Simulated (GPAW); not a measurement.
Two runs on AlAs (F-43m).

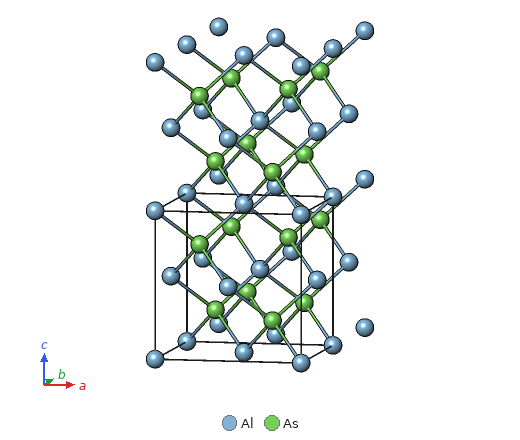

The structure (aluminium light blue, arsenic green). Bonds to atoms that aren't drawn are left out. 1×2×2 conventional cells are drawn. Some periodic images of atoms are drawn too.

```
Al As
1.0
     0.00000    2.83040    2.83040
     2.83040    0.00000    2.83040
     2.83040    2.83040    0.00000
Al As
1 1
Direct
  0.00000 0.00000 0.00000
  0.25000 0.25000 0.25000
```

The cell and positions come from the Crystallography Open Database and are kept as given unless a step says otherwise.

The first (GPAW, G0W0 on PBE, PAW, 4×4×4 mesh, 143 bands, screening to 125 eV, Godby-Needs plasmon pole) moved the gap on the mesh from 1.43 eV to 2.03 eV.

What gap does the second give (GPAW, G0W0 on PBE, PAW, 4×4×4 mesh, 143 bands, screening to 125 eV, full frequency, Hilbert transform)?

2.08 eV, that is +0.05 eV from the first. These two treatments agree here; that need not hold for other pole counts or grids.

These stock PAW sets were not made for GW; the filled d or f shell of As lies in the frozen core, which bears on start and correction.

In the G0W0 run levels were corrected at 2 k points alone, so a gap called «on the mesh» is the least over those, and an edge elsewhere would be missed.

Wall times in the study that this comes from, which may hold more runs than are used here (GPAW, PBE, AlAs, 2 atoms, k-mesh 4×4×4, cutoff 450 eV), all on 4 MPI ranks of Arm Neoverse V2, shared host:

| run | bands | screening cutoff | frequencies | wall time |
| --- | --- | --- | --- | --- |
| states at fixed density | 153 | – | – | 4.5 s |
| G0W0 | 143 | 125 eV | plasmon pole | 19 s |
| G0W0 | 143 | 125 eV | full frequency | 44 s |

Each time is that of one step. Some steps read the files of earlier runs, which need not all be listed here.

[Paths, hosts, dates, memory and timing lines, banners, echoed tables and standing remarks are left out of the program output.]

[Logs are printed without paths, hosts, clocks, repeated set-up lines and the standing remarks that a program may print on its own settings, such as how far it seeks lower states.]

[Runs of the session that timed out or met a known fault of the program may be left out.]

[Hosts, paths, dates, database ids (printed as entryN), source tags and the programs' standing remarks are cut or masked in the printed files.]
